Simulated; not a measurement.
# Molecular dynamics of C$_{6}$H$_{7}$Ga (part 1 of 2)

- system: C$_{6}$H$_{7}$Ga, SMILES [GaH2][c]1ccccc1
- method: RKS revPBE-d3bj/def2-SVP

The geometry comes from this level: PBE0-D4/def2-TZVP. Figures and captions count atoms from 1; the log counts them from 0 in places.

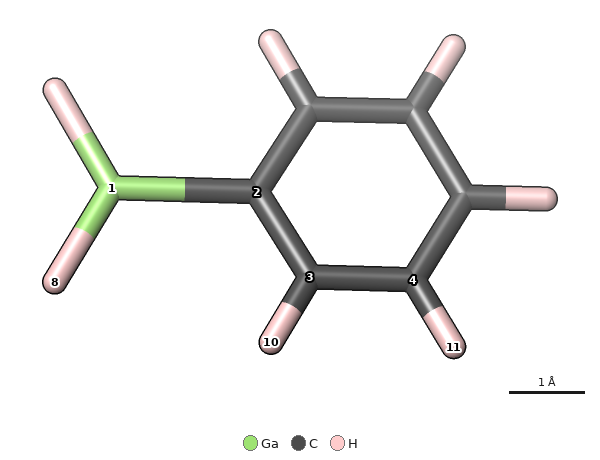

*The structure as given in the input (stick view, seen at a tilt; atoms are numbered from 1 in the order of the input). Sticks mark near contacts.*

Bond lengths as drawn: C–C 1.39 to 1.40 Å, C–Ga 1.95 Å, C–H 1.08 to 1.09 Å and Ga–H 1.57 Å.

## The input
```yaml
crystal:
  periodic: [false, false, false]
  atoms:
    - {symbol: Ga, position_ang: [-0.237020, -1.746490, 2.059703]}
    - {symbol: C, position_ang: [-0.065631, -0.490903, 0.576611]}
    - {symbol: C, position_ang: [0.533721, -0.872150, -0.627827]}
    - {symbol: C, position_ang: [0.655793, 0.019378, -1.682972]}
    - {symbol: C, position_ang: [0.178002, 1.315488, -1.550745]}
    - {symbol: C, position_ang: [-0.420400, 1.716972, -0.364904]}
    - {symbol: C, position_ang: [-0.539310, 0.820153, 0.686096]}
    - {symbol: H, position_ang: [0.310494, -3.209238, 1.895483]}
    - {symbol: H, position_ang: [-0.920337, -1.267765, 3.390322]}
    - {symbol: H, position_ang: [0.912596, -1.883207, -0.745442]}
    - {symbol: H, position_ang: [1.123441, -0.294807, -2.609569]}
    - {symbol: H, position_ang: [0.272455, 2.014737, -2.374186]}
    - {symbol: H, position_ang: [-0.793897, 2.729724, -0.260926]}
    - {symbol: H, position_ang: [-1.009916, 1.148117, 1.608377]}
basis:
  gaussian: {orbitals: def2-SVP}
hamiltonian: {xc: {name: revPBE}, dispersion: d3bj}
md: {timestep: 2 fs, n_steps: 50, ensemble: nvt_langevin, temperature: 300, initial_velocities: maxwell_boltzmann, friction: 0.01, seed: 55}
```

Run as:
```bash
dft run in.yaml --threads 4 --pin off --events-out ev --progress --plain --max-ram 11315MiB
```

## What the program printed
```
Functional definition: revPBE
  name "revPBE"
  cite "Zhang & Yang, Phys. Rev. Lett. 80, 890 (1998) doi:10.1103/PhysRevLett.80.890"
  cite "Perdew, Burke & Ernzerhof, Phys. Rev. Lett. 77, 3865 (1996) doi:10.1103/PhysRevLett.77.3865"
  parameter kappa = 1.245
  parameter beta = 0.06672455060314922
  exchange = pbe_x(kappa = kappa, mu = beta*pi^2/3)
  correlation = pbe_c(beta = beta)
1709 factors; their error is unknown
mean field evaluation 1: about -58684.6135 eV, gradient 6.8e1 eV
mean field evaluation 2: about -58639.6273 eV, gradient 1.4e2 eV
mean field evaluation 4: about -58696.6622 eV, gradient 8.1e0 eV
mean field evaluation 8: about -58696.8167 eV, gradient 3.2e-2 eV
mean field evaluation 16: about -58696.7204 eV, gradient 5.2e-4 eV
mean field -58696.72036563 eV, -2157.0646873710 hartree, gradient 4.0e-5 eV, S^2 0.000000; 0 other end points of the search recorded, 0 dependent functions left out
the calculation of the forces begins
reference -58696.72041948 eV, -2157.0646893497 hartree; 37, 37 occupied and 114, 114 virtual orbitals, 1709 factors
md step     0: t =     0.00 fs  T =   278.6 K  F+E_penalty+E_count = -58697.66884162 eV  E_kin = 0.504114 eV  (31 SCF iters)
these checks for a lower state are left out or cut short: starts, cluster_reference, orbital_swaps, neighbouring_geometries, increment
1709 factors; their error is unknown
mean field -58696.55195758 eV, -2157.0584984891 hartree, gradient 2.7e-5 eV, S^2 0.000000; 0 other end points of the search recorded, 0 dependent functions left out
the calculation of the forces begins
reference -58696.55201147 eV, -2157.0585004695 hartree; 37, 37 occupied and 114, 114 virtual orbitals, 1709 factors
md step     1: t =     2.00 fs  T =   238.9 K  F+E_penalty+E_count = -58697.49945418 eV  E_kin = 0.432239 eV  (32 SCF iters, 3 dispersion substeps)
[... from here on the SCF iterations and repeated set-up lines of each step are left out, up to the last step ...]
md step     2: t =     4.00 fs  T =   198.7 K  F+E_penalty+E_count = -58697.41535681 eV  E_kin = 0.359605 eV  (32 SCF iters, 3 dispersion substeps)
md step     3: t =     6.00 fs  T =   174.8 K  F+E_penalty+E_count = -58697.40030489 eV  E_kin = 0.316254 eV  (33 SCF iters, 3 dispersion substeps)
md step     4: t =     8.00 fs  T =   160.4 K  F+E_penalty+E_count = -58697.30191364 eV  E_kin = 0.290320 eV  (33 SCF iters, 3 dispersion substeps)
md step     5: t =    10.00 fs  T =   221.2 K  F+E_penalty+E_count = -58697.47078207 eV  E_kin = 0.400250 eV  (33 SCF iters, 3 dispersion substeps)
md step     6: t =    12.00 fs  T =   197.7 K  F+E_penalty+E_count = -58697.36498703 eV  E_kin = 0.357743 eV  (33 SCF iters, 3 dispersion substeps)
md step     7: t =    14.00 fs  T =   182.8 K  F+E_penalty+E_count = -58697.33672943 eV  E_kin = 0.330883 eV  (33 SCF iters, 3 dispersion substeps)
md step     8: t =    16.00 fs  T =   195.0 K  F+E_penalty+E_count = -58697.34654985 eV  E_kin = 0.352851 eV  (33 SCF iters, 3 dispersion substeps)
md step     9: t =    18.00 fs  T =   186.6 K  F+E_penalty+E_count = -58697.25738182 eV  E_kin = 0.337684 eV  (32 SCF iters, 3 dispersion substeps)
md step    10: t =    20.00 fs  T =   272.6 K  F+E_penalty+E_count = -58697.44683994 eV  E_kin = 0.493238 eV  (33 SCF iters, 3 dispersion substeps)
md step    11: t =    22.00 fs  T =   268.7 K  F+E_penalty+E_count = -58697.39563717 eV  E_kin = 0.486197 eV  (33 SCF iters, 3 dispersion substeps)
md step    12: t =    24.00 fs  T =   256.9 K  F+E_penalty+E_count = -58697.40552246 eV  E_kin = 0.464861 eV  (33 SCF iters, 3 dispersion substeps)
md step    13: t =    26.00 fs  T =   252.2 K  F+E_penalty+E_count = -58697.44915370 eV  E_kin = 0.456380 eV  (33 SCF iters, 3 dispersion substeps)
md step    14: t =    28.00 fs  T =   257.2 K  F+E_penalty+E_count = -58697.37964856 eV  E_kin = 0.465472 eV  (33 SCF iters, 3 dispersion substeps)
md step    15: t =    30.00 fs  T =   277.2 K  F+E_penalty+E_count = -58697.46620184 eV  E_kin = 0.501691 eV  (32 SCF iters, 3 dispersion substeps)
md step    16: t =    32.00 fs  T =   246.9 K  F+E_penalty+E_count = -58697.35921490 eV  E_kin = 0.446779 eV  (32 SCF iters, 3 dispersion substeps)
md step    17: t =    34.00 fs  T =   186.5 K  F+E_penalty+E_count = -58697.27701636 eV  E_kin = 0.337474 eV  (33 SCF iters, 3 dispersion substeps)
md step    18: t =    36.00 fs  T =   218.0 K  F+E_penalty+E_count = -58697.31220179 eV  E_kin = 0.394464 eV  (32 SCF iters, 3 dispersion substeps)
md step    19: t =    38.00 fs  T =   248.3 K  F+E_penalty+E_count = -58697.35850199 eV  E_kin = 0.449251 eV  (35 SCF iters, 3 dispersion substeps)
md step    20: t =    40.00 fs  T =   262.2 K  F+E_penalty+E_count = -58697.45005279 eV  E_kin = 0.474423 eV  (33 SCF iters, 3 dispersion substeps)
md step    21: t =    42.00 fs  T =   256.7 K  F+E_penalty+E_count = -58697.38401623 eV  E_kin = 0.464510 eV  (33 SCF iters, 3 dispersion substeps)
md step    22: t =    44.00 fs  T =   230.6 K  F+E_penalty+E_count = -58697.32134842 eV  E_kin = 0.417278 eV  (33 SCF iters, 3 dispersion substeps)
md step    23: t =    46.00 fs  T =   205.5 K  F+E_penalty+E_count = -58697.30959010 eV  E_kin = 0.371899 eV  (33 SCF iters, 3 dispersion substeps)
md step    24: t =    48.00 fs  T =   217.0 K  F+E_penalty+E_count = -58697.27653962 eV  E_kin = 0.392777 eV  (33 SCF iters, 3 dispersion substeps)
md step    25: t =    50.00 fs  T =   261.2 K  F+E_penalty+E_count = -58697.40526553 eV  E_kin = 0.472633 eV  (33 SCF iters, 3 dispersion substeps)
md step    26: t =    52.00 fs  T =   248.2 K  F+E_penalty+E_count = -58697.36547144 eV  E_kin = 0.449076 eV  (33 SCF iters, 3 dispersion substeps)
md step    27: t =    54.00 fs  T =   235.6 K  F+E_penalty+E_count = -58697.34335119 eV  E_kin = 0.426402 eV  (33 SCF iters, 3 dispersion substeps)
md step    28: t =    56.00 fs  T =   264.4 K  F+E_penalty+E_count = -58697.40171856 eV  E_kin = 0.478401 eV  (33 SCF iters, 3 dispersion substeps)
md step    29: t =    58.00 fs  T =   235.4 K  F+E_penalty+E_count = -58697.35225319 eV  E_kin = 0.425934 eV  (33 SCF iters, 3 dispersion substeps)
md step    30: t =    60.00 fs  T =   239.5 K  F+E_penalty+E_count = -58697.38293422 eV  E_kin = 0.433373 eV  (33 SCF iters, 3 dispersion substeps)
md step    31: t =    62.00 fs  T =   184.0 K  F+E_penalty+E_count = -58697.30812700 eV  E_kin = 0.332895 eV  (32 SCF iters, 3 dispersion substeps)
md step    32: t =    64.00 fs  T =   140.9 K  F+E_penalty+E_count = -58697.21932448 eV  E_kin = 0.254940 eV  (33 SCF iters, 3 dispersion substeps)
md step    33: t =    66.00 fs  T =   153.8 K  F+E_penalty+E_count = -58697.24977688 eV  E_kin = 0.278260 eV  (33 SCF iters, 3 dispersion substeps)
md step    34: t =    68.00 fs  T =   166.9 K  F+E_penalty+E_count = -58697.28567566 eV  E_kin = 0.302087 eV  (33 SCF iters, 3 dispersion substeps)
md step    35: t =    70.00 fs  T =   224.1 K  F+E_penalty+E_count = -58697.42537138 eV  E_kin = 0.405482 eV  (32 SCF iters, 3 dispersion substeps)
md step    36: t =    72.00 fs  T =   238.2 K  F+E_penalty+E_count = -58697.44088959 eV  E_kin = 0.430992 eV  (33 SCF iters, 3 dispersion substeps)
md step    37: t =    74.00 fs  T =   234.5 K  F+E_penalty+E_count = -58697.42070433 eV  E_kin = 0.424349 eV  (32 SCF iters, 3 dispersion substeps)
md step    38: t =    76.00 fs  T =   235.1 K  F+E_penalty+E_count = -58697.40468787 eV  E_kin = 0.425379 eV  (33 SCF iters, 3 dispersion substeps)
md step    39: t =    78.00 fs  T =   178.2 K  F+E_penalty+E_count = -58697.32671241 eV  E_kin = 0.322452 eV  (33 SCF iters, 3 dispersion substeps)
md step    40: t =    80.00 fs  T =   212.2 K  F+E_penalty+E_count = -58697.38738830 eV  E_kin = 0.384037 eV  (33 SCF iters, 3 dispersion substeps)
md step    41: t =    82.00 fs  T =   205.4 K  F+E_penalty+E_count = -58697.38876986 eV  E_kin = 0.371723 eV  (56 SCF iters, 3 dispersion substeps)
md step    42: t =    84.00 fs  T =   196.9 K  F+E_penalty+E_count = -58697.35647380 eV  E_kin = 0.356404 eV  (33 SCF iters, 3 dispersion substeps)
md step    43: t =    86.00 fs  T =   166.1 K  F+E_penalty+E_count = -58697.30735181 eV  E_kin = 0.300529 eV  (33 SCF iters, 3 dispersion substeps)
md step    44: t =    88.00 fs  T =   167.1 K  F+E_penalty+E_count = -58697.28200509 eV  E_kin = 0.302438 eV  (33 SCF iters, 3 dispersion substeps)
md step    45: t =    90.00 fs  T =   204.3 K  F+E_penalty+E_count = -58697.35837842 eV  E_kin = 0.369625 eV  (33 SCF iters, 3 dispersion substeps)
md step    46: t =    92.00 fs  T =   209.2 K  F+E_penalty+E_count = -58697.38452194 eV  E_kin = 0.378611 eV  (33 SCF iters, 3 dispersion substeps)
md step    47: t =    94.00 fs  T =   196.6 K  F+E_penalty+E_count = -58697.39685820 eV  E_kin = 0.355837 eV  (33 SCF iters, 3 dispersion substeps)
md step    48: t =    96.00 fs  T =   196.8 K  F+E_penalty+E_count = -58697.40720422 eV  E_kin = 0.356190 eV  (33 SCF iters, 3 dispersion substeps)
md step    49: t =    98.00 fs  T =   185.3 K  F+E_penalty+E_count = -58697.42193340 eV  E_kin = 0.335274 eV  (33 SCF iters, 3 dispersion substeps)
these checks for a lower state are left out or cut short: starts, cluster_reference, orbital_swaps, neighbouring_geometries, increment
1709 factors; their error is unknown
mean field -58696.53970948 eV, -2157.0580483796 hartree, gradient 9.4e-6 eV, S^2 0.000000; 0 other end points of the search recorded, 0 dependent functions left out
the calculation of the forces begins
reference -58696.53976311 eV, -2157.0580503506 hartree; 37, 37 occupied and 114, 114 virtual orbitals, 1709 factors
1709 factors; their error is unknown
mean field -58696.53970948 eV, -2157.0580483796 hartree, gradient 1.6e-5 eV, S^2 0.000000; 1 other end points of the search recorded, 0 dependent functions left out
the calculation of the forces begins
reference -58696.53976311 eV, -2157.0580503506 hartree; 37, 37 occupied and 114, 114 virtual orbitals, 1709 factors
md step    50: t =   100.00 fs  T =   210.5 K  F+E_penalty+E_count = -58697.48552013 eV  E_kin = 0.380985 eV  (32 SCF iters, 3 dispersion substeps)
```

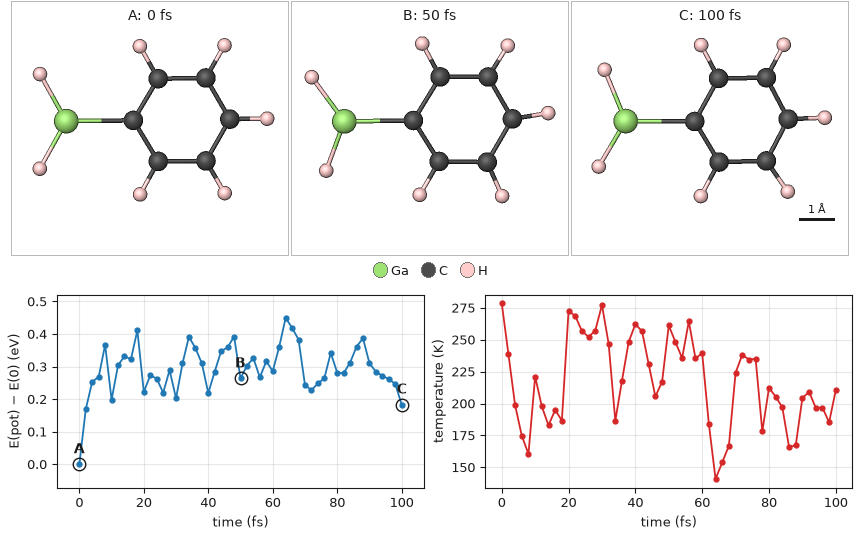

*Frames of the molecular dynamics (ball-and-stick, seen on its broad side) above the curves, on which the letters mark them.*

The trajectory kept here has 51 frames over 100 fs. The temperature starts at 279 K, ranges from 141 to 279 K and averages 207 K over the second half. The potential energy ends 0.183 eV above its first value. After an unweighted best fit of the last frame on the first, the root-mean-square displacement is 0.18 Å, and H8 has moved furthest (0.33 Å).

```
Total energy: -58697.48557376 eV, -2157.0928082511 hartree
Atom 0 at    -0.281053    -1.875857     2.027037 Å, force    -0.335286     0.593647    -0.155154 eV/Å
Atom 1 at     0.039302    -0.585787     0.544165 Å, force    -0.339454     0.055858     1.679016 eV/Å
Atom 2 at     0.554742    -1.010466    -0.669837 Å, force     0.181858    -1.145795    -1.510447 eV/Å
Atom 3 at     0.468987    -0.197520    -1.816071 Å, force     0.878584    -1.070237     0.141001 eV/Å
Atom 4 at    -0.121116     1.026632    -1.713993 Å, force    -0.214566     1.844090    -0.499143 eV/Å
Atom 5 at    -0.565718     1.541259    -0.505986 Å, force    -0.571300    -0.825479     1.507511 eV/Å
Atom 6 at    -0.486223     0.728072     0.661612 Å, force    -0.138530     0.470794    -1.123327 eV/Å
Atom 7 at    -0.035218    -3.403517     1.781645 Å, force     0.141681    -0.220814     0.086951 eV/Å
Atom 8 at    -1.081682    -1.225313     3.250164 Å, force     0.183140    -0.200374     0.028176 eV/Å
Atom 9 at     0.891668    -2.064362    -0.816717 Å, force     0.126122     0.420282     0.252857 eV/Å
Atom 10 at     0.895752    -0.455155    -2.784905 Å, force     0.087351    -0.566212    -0.264068 eV/Å
Atom 11 at    -0.192652     1.667451    -2.592096 Å, force    -0.089718     0.181876    -0.451611 eV/Å
Atom 12 at    -1.115934     2.477940    -0.474598 Å, force     0.012382     0.587436     0.069973 eV/Å
Atom 13 at    -0.927254     1.116902     1.588576 Å, force     0.077737    -0.125073     0.238266 eV/Å
Dipole moment:     0.030772     0.087901    -0.148838 e Å
```

## Trajectory as extended XYZ (Å, eV, eV/Å), 15 of the 51 frames kept, from step=0 to step=50
```
14
Properties=species:S:1:pos:R:3:forces:R:3 step=0 time_fs=0.0 energy=-58697.66884 temperature=278.6
Ga   -0.2370   -1.7465    2.0597   -0.0132  -0.1021   0.1202
C    -0.0656   -0.4909    0.5766   -0.0596  -0.4491   0.5297
C     0.5337   -0.8721   -0.6278    0.1651  -0.4270  -0.0637
C     0.6558    0.0194   -1.6830    0.1867  -0.1368  -0.3596
C     0.1780    1.3155   -1.5507    0.0402   0.2937  -0.3474
C    -0.4204    1.7170   -0.3649   -0.1515   0.3970   0.0555
C    -0.5393    0.8202    0.6861   -0.2035   0.1536   0.3854
H     0.3105   -3.2092    1.8955    0.0785  -0.2064  -0.0273
H    -0.9203   -1.2678    3.3903   -0.0970   0.0696   0.1879
H     0.9126   -1.8832   -0.7454    0.2033  -0.5407  -0.0669
H     1.1234   -0.2948   -2.6096    0.2574  -0.1730  -0.5085
H     0.2725    2.0147   -2.3742    0.0516   0.3849  -0.4539
H    -0.7939    2.7297   -0.2609   -0.2051   0.5564   0.0570
H    -1.0099    1.1481    1.6084   -0.2529   0.1799   0.4916
14
Properties=species:S:1:pos:R:3:forces:R:3 step=4 time_fs=8.0 energy=-58697.30191 temperature=160.4
Ga   -0.2452   -1.7448    2.0515    0.6094  -0.3450   1.1537
C    -0.0351   -0.4819    0.6104   -1.0065   0.5337   0.6257
C     0.5293   -0.8677   -0.5978    1.3478  -1.2509  -0.8708
C     0.6730   -0.0243   -1.6867   -1.5427   1.9223   1.6476
C     0.1486    1.2776   -1.5897    0.2677   0.0489   0.2258
C    -0.4095    1.7180   -0.3803   -0.2541  -1.3881   0.3130
C    -0.5461    0.8418    0.7188    0.3773   0.6099   0.5621
H     0.3971   -3.2390    1.9875   -0.4021   0.4044  -0.0530
H    -0.7199   -1.0544    3.4389   -0.1103  -0.3526  -0.2682
H     1.0259   -1.8464   -0.7184   -0.3006  -0.2496   0.2727
H     1.1550   -0.2285   -2.5785    1.2793  -1.1736  -2.1487
H     0.2751    1.9305   -2.4558   -0.1694   0.4082  -0.1374
H    -0.8526    2.6660   -0.2291   -0.3793   1.7445  -0.2174
H    -0.9395    1.3018    1.6966    0.2836  -0.9121  -1.1050
```

Time and hardware: the run behind this (14 atoms in its input) took 1.8 min of wall time on 4 threads of Arm Neoverse V1. The host was shared, so the time is rough. The program was a development build.
